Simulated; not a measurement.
# Heat capacity of ZnSe from its phonons

Stilleite (ZnSe, space group F4̄3m, No. 216), with a = 5.567 Å. The phonons behind the curve were computed with LDA by linear response on a 4 × 4 × 4 mesh of wavevectors (a plane-wave cutoff of 420 eV and 8 × 8 × 8 k-points), at the computed lattice constants.

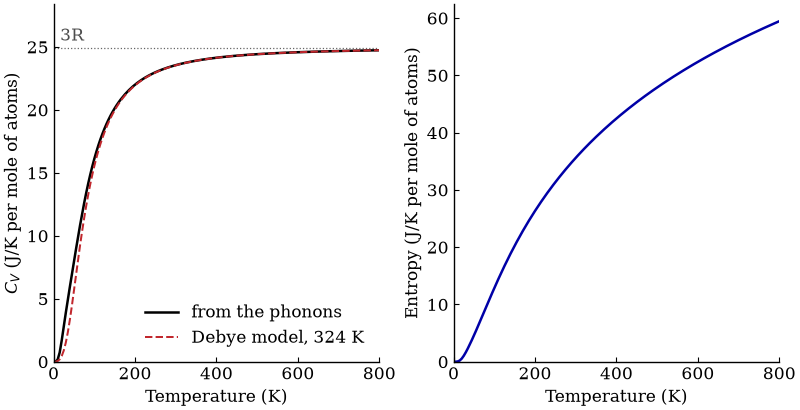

At 300 K the heat capacity is 23.6 J/K per mole of atoms, 94 % of the classical 3R = 24.9. Half of 3R is reached at 74 K and 90 % at 219 K. The highest phonon frequency is 253 cm⁻¹, which corresponds to 364 K: far below that temperature the stiffest modes are hardly excited. The dashed line is a Debye model with 324 K, taken from the second moment of the spectrum. It departs most near 40 K, where it is 2.6 J/K lower than the sum over the computed modes. The vibrational entropy at 300 K is 35.6 J/K per mole of atoms. The calculation is harmonic and at constant volume, so a measured heat capacity at constant pressure lies somewhat higher at high temperature.

The run (DFPT phonons, LDA, ZnSe, 2 atoms, k-mesh 8×8×8, cutoff 420 eV, q-mesh 4×4×4) took 2.3 min on 4 threads of Arm Neoverse V1, shared host.
